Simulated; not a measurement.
## Electronic structure of Ni in real space

Input file:

```
crystal:
  lattice:
    - [0.0, 1.76795, 1.803309]
    - [1.76795, 0.0, 1.803309]
    - [1.76795, 1.76795, 0.0]
  atoms:
    - { symbol: Ni, position: [0.0, 0.0, 0.0], spin: 1.5 }
magnetization:
  spin_polarized: true
kpoints:
  mp_grid: { grid: [20, 20, 20] }
scf:
  occupations: { method: fermi_dirac, width: 0.05 }
hamiltonian:
  xc: lda
  pseudopotentials: { kind: paw }
output:
  forces: true
  stress: true
  eigenvalues: true
  efg: { contact_densities: true }
  write_density: true
  write_potential: true
  elf: true
  volumetric_format: npy
```

Run with:

```sh
dft run input.yaml --threads 1 --pin off --max-ram 3072MiB --backend cpu --events-out ev --progress --plain --runs-dir out
```

Below, planes, directions and counts refer to the conventional cell (a = 2.50 Å, b = 2.50 Å, c = 3.61 Å, α = 90.00°, β = 90.00°, γ = 90.00°).

Space group I4/mmm; changed on purpose from its base cell (zz strain of +2 %, PAW files); computed pressure about −22 GPa in this cell; spin-polarised.

Level of theory: DFT, LDA, PAW with the program's default frozen-core files, scalar-relativistic.

In a PAW calculation such maps are meaningful between the atoms, not at the nuclei.

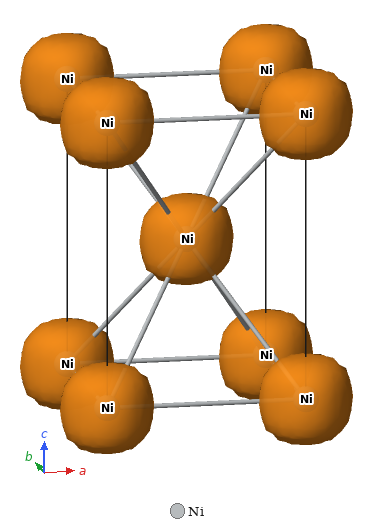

Figure 1. Isosurface of the spin density (up minus down) at +0.2 e/Å³ (orange), seen slightly off an axis. Sticks mark near contacts.

Q: Which atoms carry the moments, and with what signs?

A: The spin density sits on Ni: +0.7 μB (×2) in one cell of 2 atoms: parallel moments, as they must be, since the calculation's own cell holds one magnetic site. The cell of the calculation (1 atoms) carries 0.6 μB of net spin moment.

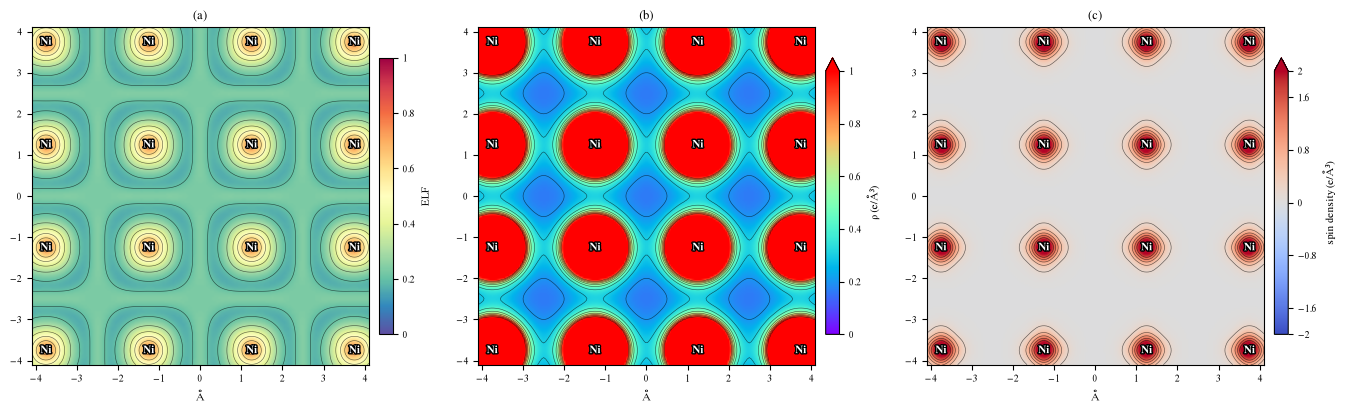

Figure 2. (a) ELF; (b) valence electron density; (c) spin density on the (001) plane of the conventional cell.

Q: Interpret the plot.

A: The plane passes through Ni nuclei.
Ni–Ni (2.50 Å): the density is about 0.31 e/Å³ at the midpoint; the ELF is about 0.25 at the midpoint: no localised pair shows between them.
Between the atoms the lowest density in this plane is 0.16 e/Å³.
The features right at Ni lie inside the PAW spheres, where the map follows smoothed inner orbitals and isn't to be read closely.

Q: Metal or insulator at this level of theory?

A: It is metallic or semimetallic at this level of theory: no gap opens.

Time and hardware: the run behind this took 17 s of wall time on one thread of Intel Xeon Platinum 8488C (Sapphire Rapids), with a peak memory of 0.53 GiB. The host was shared with other jobs. The program was a development build.
